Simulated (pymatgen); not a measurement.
# X-ray and neutron powder patterns of GaP

GaP (space group P6₃mc, No. 186), with a = 3.842 Å and c = 6.333 Å (computed by DFT). The two patterns below are simulations from the same structure, for Cu Kα₁ radiation (1.5406 Å) and neutrons of 1 Å (without magnetic scattering). The axis d doesn’t depend on the wavelength, so lines of the same planes stand at the same place.

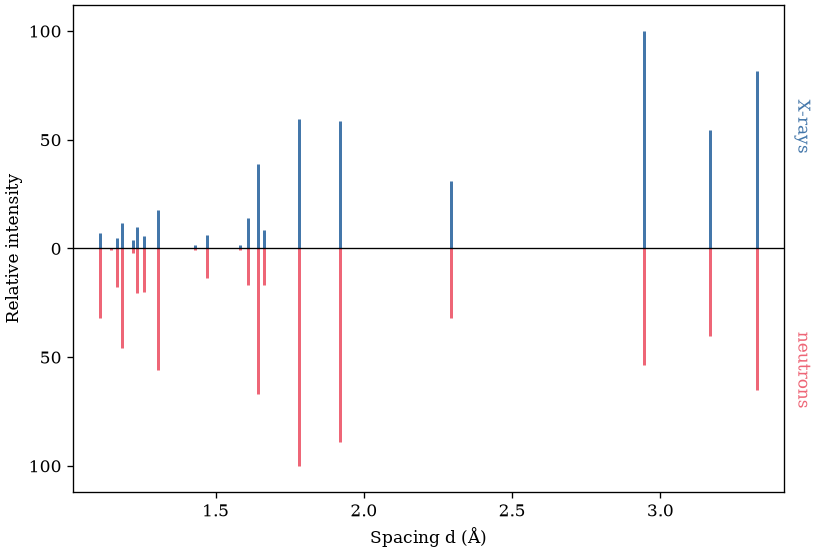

In the range that both cover, (101) (d = 2.945 Å) is the strongest line with X-rays and (103) (d = 1.782 Å) with neutrons. (103) goes from 60 % with X-rays to 100 % with neutrons. (101) goes from 100 % with X-rays to 54 % with neutrons. X-rays scatter from electrons, so Ga with 31 of them outweighs P with 15, and the atoms' scattering falls off towards small d. Neutrons scatter from nuclei, without such a fall-off, and with scattering lengths that have nothing to do with the number of electrons: 7.3 fm for Ga and 5.1 fm for P. The X-ray pattern was computed with B factors of 1.1 to 1.3 Å², the neutron pattern with the atoms at rest. Both patterns are scaled to their strongest line in the range shown; lines under about 1 % are missing.

What the underlying runs cost (pymatgen, GaP), all on 1 thread of Arm Neoverse V2, shared host:

| run | wall time |
| --- | --- |
| X-ray powder pattern | 1.2 s |
| neutron powder pattern | 1.2 s |
